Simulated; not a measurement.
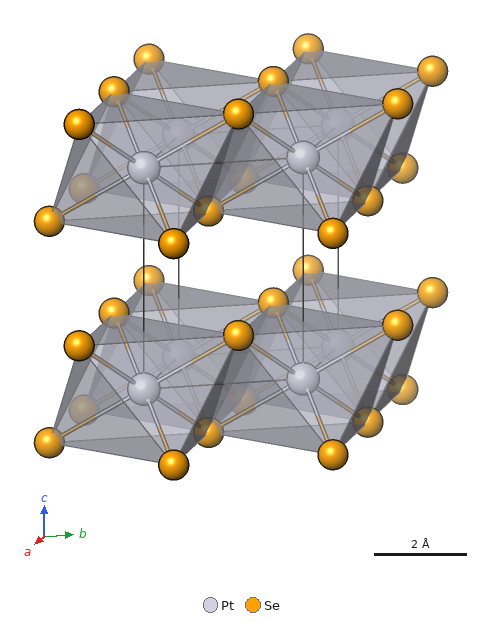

Figure 1. The starting structure (polyhedral view of the cell of the calculation, seen slightly off an axis; polyhedra are completed across the faces of the cell).

# PtSe2: geometry relaxation

- system: PtSe2 (P-3m1, 3 atoms in the cell)
- method: DFT, PBE, plane-wave PAW, default files, scalar-relativistic, frozen cores, no spin polarisation

Its volume is 0.96 times that of the source entry. It belongs to a series of runs on one base structure; here: volume scaled by 0.96, ions relaxed.

## Output
```
Warning: output.stress: scf.convergence.dr2_threshold = 1e-7 eV (the SCF's general default) is looser than the 3e-10 eV advised for a printed stress (1e-10 eV for each atom of the cell: 3). What an SCF threshold leaves in a stress goes as its square root, and in the free energy as the threshold itself, and one threshold admits the most on a small cell: of the crystals measured, under no hybrid functional and no lock of the moments, on runs that ended without the residual-converged pass, on stresses that held no estimate of that error, the worst erred by over 100 MPa in a component at 1e-7 eV an atom and by under 5 at 1e-10. Every solve of this run answers to scf.convergence.dr2_threshold, and the tensor of one is reported: a single SCF on the reported geometry and on this run's grids (its basis.xc_grid and basis.ecutrho_ratio typed), with scf.convergence.dr2_threshold at 3e-10 eV or tighter, prints it and tightens no other solve. Else set scf.convergence.dr2_threshold to 3e-10 eV or tighter. The threshold is an SCF's pass mark: one that does not reach it within its budget of iterations ends unconverged, or closes short of it on a stop that the run arms, and scf.convergence.dr2_threshold's page says what that costs each kind of run
Pt: output.efg is read without spin–orbit coupling, which moves field gradients at and beside such atoms by some per cent and up to a factor of two; PAW files take it under magnetization.noncollinear and magnetization.spin_orbit
Engine: dft, x86_64-unknown-linux-gnu
Pseudopotentials: kind: paw
Pseudopotential: Pt, paw, valence charge 18, recommended cutoff 420 eV (normal), Pt.paw
Pseudopotential: Se, paw, valence charge 16, recommended cutoff 420 eV (normal), Se.paw
Functional definition: PBE
  parameter kappa = 0.804
  parameter beta = 0.06672455060314922
  exchange = pbe_x(kappa = kappa, mu = beta*pi^2/3)
  correlation = pbe_c(beta = beta)
Crystal: 3 atoms, lattice volume = 58.128 Å³
Basis set: ecut = 420 eV, 1133 PW (Γ), exchange–correlation on 50×50×72 points (8 copies of the dense FFT grid, shifted against one another)
Bands: 30, of which v1, the nominal top of the filled ones, is band 25 counted from 1 (24 counted from 0)
Symmetry: 12 space group operations
Space group: P-3m1 (ITA 164), of the structure as read, at distance tolerance 3.9e-5 Å
k-points: 184 of 1764
Non-local potential: Pt, projectors of the file, l = 0: 3, l = 1: 2, l = 2: 2, l = 3: 1
Non-local potential: Se, projectors of the file, l = 0: 2, l = 1: 2, l = 2: 3, l = 3: 1
PAW form: soft (Blöchl's): semilocal exchange-correlation on the pseudo side does not see the compensation charge
PAW one-centre angular grid: Pt, 590 points (default); XC on 64 Gauss nodes
PAW one-centre angular grid: Se, 590 points (default); XC on 64 Gauss nodes
Initial density: superposition of atomic densities (neutral atoms: chi_scale 0, normalization atom), corrected by the library's trained network
Initial wavefunctions: pseudopotential atomic-orbital guess
Functional: x = pbe(κ = 0.804, μ = 0.2195149727645171), c = pbe(β = 0.06672455060314922)
SCF iter   1: F=—  HF=-23462.167266 eV  |F-HF|=—  |Δ(HF+E_count)|=         —  Δρ=3.05e-3  dr2=3.91e-3  ethr=1.77e-3  ⟨swp⟩=5.9  Hψ=21553  notcnv=0
preconditioner: auto → LDOS  [metal: Δε(μ)=0.028 eV  Ē_g=10.333 eV  σ=0.050 eV  W_gap=0.14  n_scr=22 (ndim 8)  ℏωp=22.8 eV  f_vac=0.023  D(μ)=0.66/eV (n_scr^D=2)  β→1.0]
SCF iter   2: F=—  HF=-23462.169075 eV  |F-HF|=—  |Δ(HF+E_count)|=   1.81e-3  Δρ=1.36e-3  dr2=1.59e-3  ethr=7.83e-6  ⟨swp⟩=2.0  Hψ=9854  notcnv=0  defer=15
SCF iter   3: F=—  HF=-23462.168773 eV  |F-HF|=—  |Δ(HF+E_count)|=   3.03e-4  Δρ=2.76e-4  dr2=4.19e-5  ethr=3.19e-6  ⟨swp⟩=2.0  Hψ=7079  notcnv=0  defer=15
iter 4 did not close the SCF: its close was put off for the readings that it lacked (scf_convergence_deferred on its scf_iter line)
SCF iter   4: F=-23462.168771 eV  HF=-23462.168771 eV  |F-HF|=1.05e-7  |Δ(HF+E_count)|=   1.35e-6  Δρ=3.59e-5  dr2=7.82e-7  ethr=8.38e-8  ⟨swp⟩=2.0  Hψ=9887  notcnv=0  defer=15
iter 5 did not close the SCF: its close was put off for the readings that it lacked (scf_convergence_deferred on its scf_iter line)
SCF iter   5: F=-23462.168771 eV  HF=-23462.168772 eV  |F-HF|=1.47e-7  |Δ(HF+E_count)|=   2.81e-7  Δρ=1.17e-5  dr2=1.97e-7  ethr=1.56e-9  ⟨swp⟩=3.0  Hψ=10467  notcnv=0  defer=15
SCF iter   6: F=-23462.168772 eV  HF=-23462.168772 eV  |F-HF|=3.47e-9  |Δ(HF+E_count)|=   3.77e-8  Δρ=2.78e-6  dr2=2.30e-9  ethr=3.94e-10  ⟨swp⟩=6.0  Hψ=33681  notcnv=0
SCF 1 converged in 6 iterations: F = -23462.168772 eV  dr2 = 2.30e-9
  greatest PAW one-centre occupation: 1.000 electrons in one spin orbital (limit 2), on the Pt atom at site 0 (counted from 0), in its partial waves of l = 0
relax step   1: F+E_penalty+E_count = -23462.16877152 eV  Δ(F+E_penalty+E_count) = +0.000e0 eV  max|allowed force component| = 4.871e-1 eV/Å  Δτ_max = 0.0000 Å  (6 SCF iters, dr2 threshold 1.00e-5 eV, accepted)
Initial density: handed on by an earlier stage of this run
Initial wavefunctions: those handed on with the density
iter 1 solved again at ethr=5.25e-5 eV; its pass at ethr=3.10e-3 eV (dr2=2.62e-2 eV) is discarded
SCF iter   1: F=—  HF=-23462.179956 eV  |F-HF|=—  |Δ(HF+E_count)|=         —  Δρ=6.35e-3  dr2=2.81e-2  ethr=5.25e-5  ⟨swp⟩=1.3  Hψ=20043  notcnv=0  defer=28
preconditioner: auto → LDOS  [metal: Δε(μ)=0.025 eV  Ē_g=10.137 eV  σ=0.050 eV  W_gap=0.12  n_scr=22 (ndim 8)  ℏωp=22.8 eV  f_vac=0.018  D(μ)=0.92/eV (n_scr^D=2)  β→1.0]
SCF iter   2: F=—  HF=-23462.179023 eV  |F-HF|=—  |Δ(HF+E_count)|=   9.33e-4  Δρ=3.73e-3  dr2=1.85e-2  ethr=5.25e-5  ⟨swp⟩=2.2  Hψ=10314  notcnv=0  defer=28
SCF iter   3: F=—  HF=-23462.174668 eV  |F-HF|=—  |Δ(HF+E_count)|=   4.35e-3  Δρ=5.08e-4  dr2=2.41e-4  ethr=3.70e-5  ⟨swp⟩=2.0  Hψ=7994  notcnv=0  defer=28
SCF iter   4: F=—  HF=-23462.174608 eV  |F-HF|=—  |Δ(HF+E_count)|=   6.04e-5  Δρ=1.71e-4  dr2=1.51e-5  ethr=4.81e-7  ⟨swp⟩=2.3  Hψ=8527  notcnv=0  defer=29
SCF iter   5: F=-23462.174606 eV  HF=-23462.174606 eV  |F-HF|=2.18e-8  |Δ(HF+E_count)|=   1.35e-6  Δρ=2.93e-5  dr2=3.78e-7  ethr=2.97e-8  ⟨swp⟩=9.0  Hψ=43123  notcnv=0
SCF 2 converged in 5 iterations: F = -23462.174606 eV  dr2 = 3.78e-7
relax step   2: F+E_penalty+E_count = -23462.17460635 eV  Δ(F+E_penalty+E_count) = -5.835e-3 eV  max|allowed force component| = 3.779e-1 eV/Å  Δτ_max = 0.0698 Å  (5 SCF iters, dr2 threshold 1.48e-5 eV, accepted)
SCF iter   1: F=—  HF=-23462.188018 eV  |F-HF|=—  |Δ(HF+E_count)|=         —  Δρ=2.92e-3  dr2=6.03e-3  ethr=1.15e-4  ⟨swp⟩=4.2  Hψ=13640  notcnv=0  defer=32
preconditioner: auto → LDOS  [metal: Δε(μ)=0.051 eV  Ē_g=10.215 eV  σ=0.050 eV  W_gap=0.25  n_scr=22 (ndim 8)  ℏωp=22.8 eV  f_vac=0.019  D(μ)=0.68/eV (n_scr^D=2)  β→1.0]
SCF iter   2: F=—  HF=-23462.188277 eV  |F-HF|=—  |Δ(HF+E_count)|=   2.59e-4  Δρ=2.09e-3  dr2=6.16e-3  ethr=1.21e-5  ⟨swp⟩=2.9  Hψ=12112  notcnv=0  defer=32
SCF iter   3: F=—  HF=-23462.186914 eV  |F-HF|=—  |Δ(HF+E_count)|=   1.36e-3  Δρ=2.28e-4  dr2=7.56e-5  ethr=1.21e-5  ⟨swp⟩=2.0  Hψ=7884  notcnv=0  defer=32
SCF iter   4: F=-23462.186887 eV  HF=-23462.186892 eV  |F-HF|=5.23e-6  |Δ(HF+E_count)|=   2.25e-5  Δρ=8.90e-5  dr2=6.44e-6  ethr=1.78e-8  ⟨swp⟩=10.0  Hψ=47169  notcnv=0
SCF 3 converged in 4 iterations: F = -23462.186887 eV  dr2 = 6.44e-6
relax step   3: F+E_penalty+E_count = -23462.18688672 eV  Δ(F+E_penalty+E_count) = -1.228e-2 eV  max|allowed force component| = 5.216e-3 eV/Å  Δτ_max = 0.0316 Å  (4 SCF iters, dr2 threshold 8.92e-6 eV, accepted)
iter 1 solved again at ethr=1.29e-8 eV; its pass at ethr=3.10e-3 eV (dr2=6.44e-6 eV) is discarded
SCF iter   1: F=—  HF=-23462.186895 eV  |F-HF|=—  |Δ(HF+E_count)|=         —  Δρ=8.90e-5  dr2=6.44e-6  ethr=1.29e-8  ⟨swp⟩=1.0  Hψ=15470  notcnv=0  defer=32
preconditioner: auto → LDOS  [metal: Δε(μ)=0.023 eV  Ē_g=10.220 eV  σ=0.050 eV  W_gap=0.11  n_scr=22 (ndim 8)  ℏωp=22.8 eV  f_vac=0.019  D(μ)=0.71/eV (n_scr^D=2)  β→1.0]
SCF iter   2: F=—  HF=-23462.186893 eV  |F-HF|=—  |Δ(HF+E_count)|=   2.42e-6  Δρ=9.12e-5  dr2=8.17e-6  ethr=1.29e-8  ⟨swp⟩=2.0  Hψ=10129  notcnv=0  defer=32
SCF iter   3: F=-23462.186890 eV  HF=-23462.186890 eV  |F-HF|=4.85e-8  |Δ(HF+E_count)|=   2.83e-6  Δρ=5.98e-6  dr2=5.34e-8  ethr=2.00e-10  ⟨swp⟩=6.8  Hψ=38518  notcnv=0
SCF 4 converged in 3 iterations: F = -23462.186890 eV  dr2 = 5.34e-8
relax step   4: F+E_penalty+E_count = -23462.18688994 eV  Δ(F+E_penalty+E_count) = -3.217e-6 eV  max|allowed force component| = 5.616e-3 eV/Å  Δτ_max = 0.0000 Å  (3 SCF iters, accepted)
```

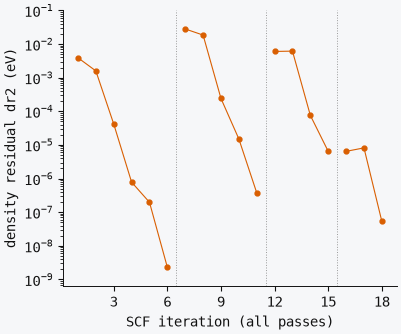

Figure 2. Convergence of the self-consistent field: density residual dr2 against the SCF iteration. The dotted lines part the SCF passes of the relaxation: geometry steps, rejected trials and re-solves on a re-selected basis. The passes take 6, 5, 4 and 3 iterations.

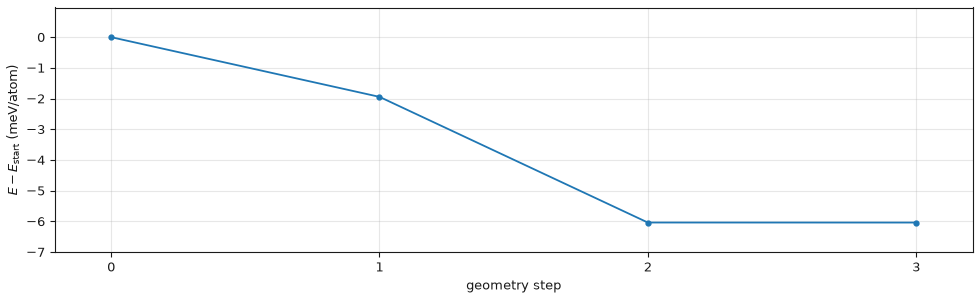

Figure 3. Progress of the relaxation, step by step (the first geometry is step 0 here and step 1 in the log).

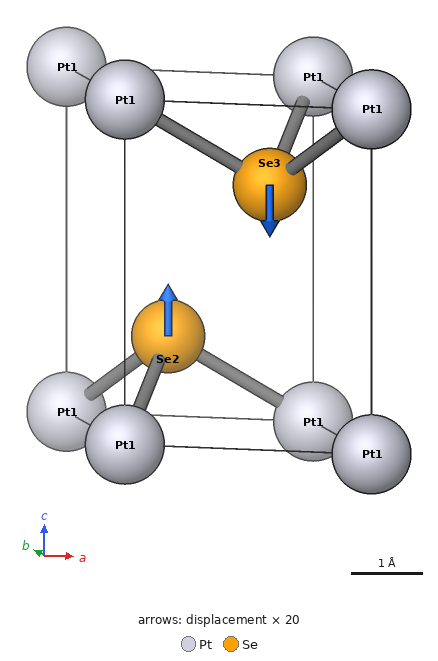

Figure 4. The starting structure with the displacements as blue arrows, magnified 20 times (ball-and-stick view of the cell of the calculation, seen slightly off an axis). The largest moves, 0.038 Å, are those of Se2 and Se3. Pt stays in place. The lattice vectors keep their values. Among the contacts that change: Pt1–Se2 2.485 → 2.505 Å. The space group stays P-3m1 (No. 164). The energy falls by 6.0 meV per atom in 3 geometry steps. The largest force component goes from 0.49 to 0.0056 eV/Å. (Atoms are counted from 1 in the order of the input.)

```
NSCF: frozen V_eff on 184 k-points
the band table was solved once a step of the walk had ended and its energy, with any forces and stress, was formed, with the checks that follow a solve (22997 applications of the Hamiltonian). They found nothing against the state; the energy, forces and stress were not computed again (output.eigenvalues in the input reference)
SCF converged after 3 iterations
Free energy (F): -23462.186890 eV
Harris-Foulkes:  -23462.186890 eV  (|F-HF|=4.85e-8)
Internal energy: -23462.180884 eV  (E = F + TS)
E sigma→0 (E₀):  -23462.183887 eV
Entropy (-TS):   -0.006006 eV (-2.002 meV/atom)
Fermi energy:    14.116061 eV
--- Per-component energies (eV) ---
  E_band       = -917.153584
  E_kinetic    = 876.659370
  E_local      = -6428.176901  (includes V_loc(G=0)·N_el)
  E_nonlocal   = -990.131110
  E_hartree    = 2989.616830
  E_xc         = -471.569043
  E_vxc        = -501.138514  (∫ρ·V_xc dr)
  E_paw        = -13278.082094  (= ΣΔE_a)
  E_vpaw       = 146.408338  (= ΣTr[D̂ρ^β])
  E_aug_tail   = -0.000960  (compensation charges beyond the density's cutoff)
  E_ewald      = -6160.496975
  E_smearing   = -0.006006  (= −TS)
  E_closure    = -0.000000  (closes the sum)
  Σ components = -23462.186890   (vs F -23462.186890, Δ=0.00e0)
--- Forces (eV/Å), atoms counted from 1 ---
  atom   1  Pt    -0.00000000     0.00000000    -0.00000000
  atom   2  Se    -0.00000000     0.00000000    -0.00561635
  atom   3  Se     0.00000000     0.00000000     0.00561635
  max |Σ_I F_I| component: 2.31e-18 eV/Å
--- Stress (GPa, compression-positive) ---
        9.614471      -0.000000      -0.000000
       -0.000000       9.614471       0.000000
       -0.000000       0.000000       4.833628
  P = ⅓ Tr σ = 8.0209 GPa (80.209 kbar)
--- PAW observables at the nuclei: V_zz in 10²¹ V/m², potentials from the cell's mean, atoms counted from 1 ---
  atom   1  Pt V_zz =    +9.779628   η = 0.0000   by run symmetry: allowed
            electrostatic potential = -16115.453814 V   contact ρ = none
  atom   2  Se V_zz =    -1.371538   η = 0.0000   by run symmetry: allowed
            electrostatic potential = -4715.826885 V   contact ρ = none
  atom   3  Se V_zz =    -1.371538   η = 0.0000   by run symmetry: allowed
            electrostatic potential = -4715.826885 V   contact ρ = none
--- Band table (eV; the first three rows and the last of 184) ---
  k-point 0: bands = ["-85.3244", "-39.5535", "-39.5535", "-39.5374", "-34.4456", "-34.4456", "-34.4412", "-34.4412", "-34.4396", "-34.4396", "-34.4363", "-34.4360", "-34.4358", "-34.4358", "-1.7180", "1.2946", "6.6498", "7.8524", "7.8524", "10.1864", "10.1864", "11.3867", "13.2193", "13.2193", "14.8161", "15.2957", "15.2957", "17.6625", "18.5208", "21.5980"]
  k-point 1: bands = ["-85.3244", "-39.5534", "-39.5534", "-39.5374", "-34.4454", "-34.4454", "-34.4413", "-34.4413", "-34.4395", "-34.4395", "-34.4365", "-34.4360", "-34.4360", "-34.4359", "-1.6596", "1.1395", "6.8596", "7.8618", "7.8618", "10.1811", "10.1811", "11.3777", "13.1171", "13.1171", "14.4580", "15.4467", "15.4467", "17.7727", "18.8794", "21.5703"]
  k-point 2: bands = ["-85.3244", "-39.5534", "-39.5534", "-39.5374", "-34.4448", "-34.4448", "-34.4416", "-34.4416", "-34.4392", "-34.4392", "-34.4366", "-34.4365", "-34.4365", "-34.4357", "-1.4875", "0.7469", "7.4050", "7.8859", "7.8859", "10.1683", "10.1683", "11.3381", "12.8951", "12.8951", "13.6842", "15.8047", "15.8047", "18.1034", "19.6356", "21.4653"]
  k-point 183: bands = ["-85.3241", "-39.5629", "-39.5612", "-39.5365", "-34.4432", "-34.4429", "-34.4425", "-34.4419", "-34.4392", "-34.4387", "-34.4386", "-34.4378", "-34.4351", "-34.4350", "0.3873", "0.5112", "7.3893", "7.6007", "8.1967", "9.3095", "9.6562", "9.9340", "10.5779", "11.5492", "11.6761", "16.1778", "16.4352", "20.5785", "21.2269", "21.7125"]
--- Relaxed structure (4 steps of the walk, 4 accepted, 0 SCFs on fresh bases) ---
  F+E_penalty+E_count = -23462.18688994 eV   max|allowed force component| = 5.616e-3 eV/Å
  atoms:
    - { symbol: Pt, position: [1.043817744729211e-34, -7.055269837766632e-35, 3.3629619551627744e-34] }
    - { symbol: Se, position: [0.33333333333333326, 0.6666666666666665, 0.2679075056585177] }
    - { symbol: Se, position: [0.6666666666666665, 0.33333333333333326, 0.7320924943414824] }
--- Löwdin populations: 3 sites ---
  site symbol       q [e]
     0     Pt     17.4972
     1     Se     16.1483
     2     Se     16.1483
  spilling = 0.004124 (of n_electrons = 50.000000)
```

## File populations.tsv
```
# site	symbol	l	j	q
# orbitals = lowdin
# n_electrons = 50.000000
# spilling = 0.004124
0	Pt	0_5S	-	1.982589
0	Pt	0_6S	-	0.774240
0	Pt	1_5P	-	5.997776
0	Pt	2_5D	-	8.742600
1	Se	0_4S	-	1.889207
1	Se	1_4P	-	4.259207
1	Se	2_3D	-	9.999876
2	Se	0_4S	-	1.889207
2	Se	1_4P	-	4.259207
2	Se	2_3D	-	9.999876
```

## Trajectory as extended XYZ (Å, eV, eV/Å), 4 frames, from step=1 to step=4
```
3
Lattice="3.6774 0.0000 0.0000 -1.8387 3.1847 0.0000 0.0000 0.0000 4.9633" Properties=species:S:1:pos:R:3:forces:R:3 step=1 energy=-23462.16877
Pt    0.0000    0.0000    0.0000    0.0000   0.0000   0.0000
Se    0.0000    2.1232    1.2915    0.0000   0.0000   0.4871
Se    1.8387    1.0616    3.6718    0.0000   0.0000  -0.4871
3
Lattice="3.6774 0.0000 0.0000 -1.8387 3.1847 0.0000 0.0000 0.0000 4.9633" Properties=species:S:1:pos:R:3:forces:R:3 step=2 energy=-23462.17461
Pt    0.0000    0.0000    0.0000    0.0000   0.0000   0.0000
Se    0.0000    2.1232    1.3613    0.0000   0.0000  -0.3779
Se    1.8387    1.0616    3.6020    0.0000   0.0000   0.3779
3
Lattice="3.6774 0.0000 0.0000 -1.8387 3.1847 0.0000 0.0000 0.0000 4.9633" Properties=species:S:1:pos:R:3:forces:R:3 step=3 energy=-23462.18689
Pt    0.0000    0.0000    0.0000    0.0000   0.0000   0.0000
Se    0.0000    2.1232    1.3297    0.0000   0.0000  -0.0052
Se    1.8387    1.0616    3.6336    0.0000   0.0000   0.0052
3
Lattice="3.6774 0.0000 0.0000 -1.8387 3.1847 0.0000 0.0000 0.0000 4.9633" Properties=species:S:1:pos:R:3:forces:R:3 step=4 energy=-23462.18689
Pt    0.0000    0.0000    0.0000    0.0000   0.0000   0.0000
Se    0.0000    2.1232    1.3297    0.0000   0.0000  -0.0056
Se    1.8387    1.0616    3.6336    0.0000   0.0000   0.0056
```

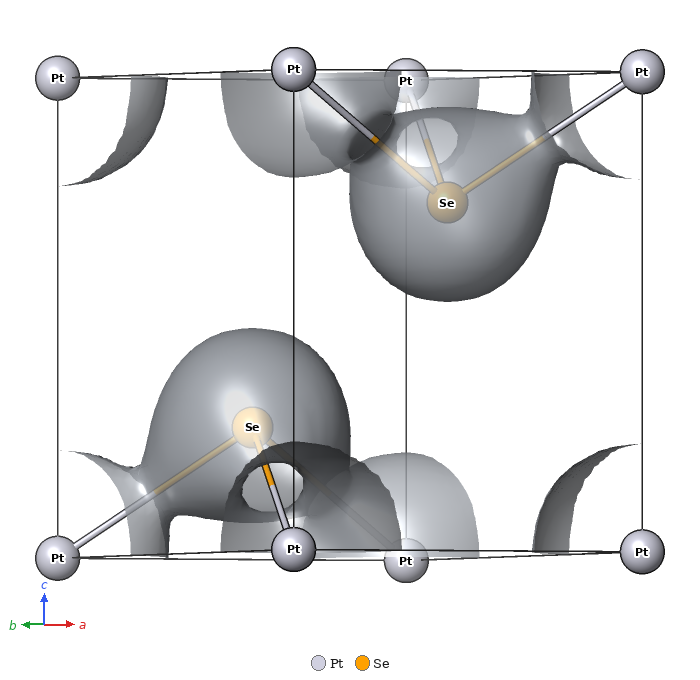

Figure 5. Isosurface of the valence charge density (pseudo) at 0.5 e/Å³ (grey), seen at an oblique angle. Sticks mark near contacts. The outline is the cell set on symmetry axes. At this value the density is joined into sheets; it holds about 85 % of the electrons treated as valence (semicore included). On the grid the lowest density along these lines, outside the cores, is 0.58 e/Å³ (Pt–Se, 2.51 Å). In a PAW calculation such maps are meaningful between the atoms, not at the nuclei.

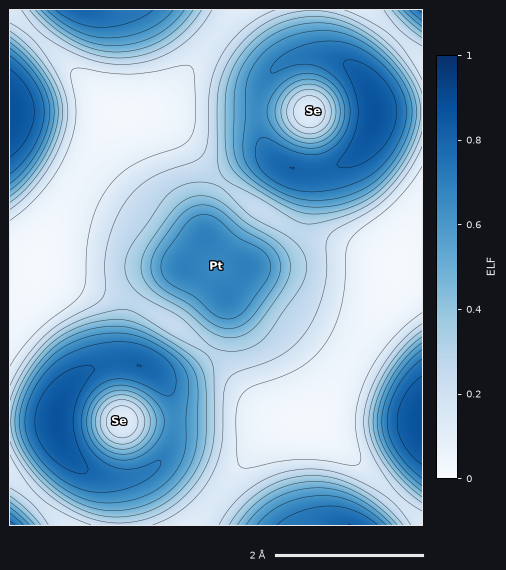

Figure 6. Electron localisation function on the (110) plane of the conventional cell. Atoms in the plane: Pt and Se. Pt–Se (2.51 Å): the ELF is about 0.50 at the midpoint. The strong features right at Pt lie inside the PAW spheres (semicore, d or f shells) and say nothing about bonding.

The run was set up as follows.

## Input
```yaml
crystal:
  lattice:
    - [3.6774181483, 0.0, 0.0]
    - [-1.8387090741, 3.1847375367, 0.0]
    - [0.0, 0.0, 4.9633011238]
  atoms:
    - { symbol: Pt, position: [0.0, 0.0, 0.0] }
    - { symbol: Se, position: [0.3333333333, 0.6666666667, 0.2602150238] }
    - { symbol: Se, position: [0.6666666667, 0.3333333333, 0.7397849762] }
kpoints:
  mp_grid: { grid: [14, 14, 9] }
scf:
  occupations: { method: fermi_dirac, width: 0.05 }
hamiltonian:
  xc: pbe
  pseudopotentials: { kind: paw, frozen_core: stored }
output:
  forces: true
  stress: true
  populations: true
  efg: {}
  write_density: true
  write_potential: true
  elf: true
  volumetric_format: npy
relax:
  f_tol: 0.02
  max_steps: 60
```

Command:
```bash
dft run input.yaml --threads 1 --pin off --max-ram 3072MiB --backend cpu --events-out ev --progress --plain --runs-dir out
```

## Results in brief

- outcome: converged
- space group (tolerance 0.01 Å): P-3m1 (164)
- electrons treated: 50
- free energy: −23462.1869 eV
- Fermi energy: 14.116 eV
- pressure: 8.02 GPa
- final volume: 58.13 Å³
- field gradient V_zz (10²¹ V/m²): Pt 9.78, Se −1.37, Se −1.37
- largest force (length of the vector) at the end, held atoms and coordinates included: 0.006 eV/Å
- final cell: a = 3.677 Å, b = 3.677 Å, c = 4.963 Å, α = 90.00°, β = 90.00°, γ = 120.00°
- hardware: 1 thread of Intel Xeon @ 2.50GHz (Skylake/Cascade Lake), 189 GiB of memory available, shared host
- wall time: 2.5 min
- peak memory: 0.59 GiB

## Notes

The program warns: the field gradients leave out spin–orbit coupling; the SCF threshold is looser than advised for the printed stress. Spin–orbit coupling is left out, which matters for Pt. The cell is under a pressure of 8.0 GPa at this level, so it is not at its equilibrium volume.
